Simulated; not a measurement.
# How Bi₂Pd expands on heating

Urvantsevite (Bi₂Pd, space group I4/mmm, No. 139), a = 3.362 Å and c = 12.792 Å. Computed with PBEsol phonons from the program in the quasi-harmonic approximation.

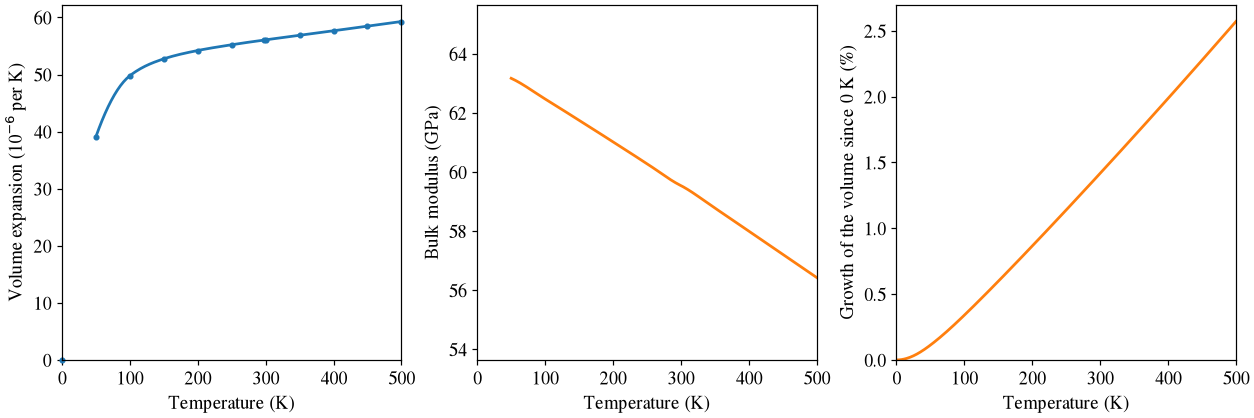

At 300 K the volume grows by 56.1 × 10⁻⁶ per kelvin. The bulk modulus falls from 64 GPa near 0 K to 56 GPa at 500 K. From 0 to 500 K the volume grows by 2.57 % in all. These are quasi-harmonic values: phonons at several cell sizes and shapes, no other anharmonic effects.

Run time: 26 min on 1 × NVIDIA GB200 (shared by up to 2 runs) with 18 threads of Arm Neoverse V2, shared host (DFPT phonons and thermal expansion, PBEsol, Bi2Pd, 3 atoms, k-mesh 20×20×20, cutoff 487.2 eV, q-mesh 4×4×4).
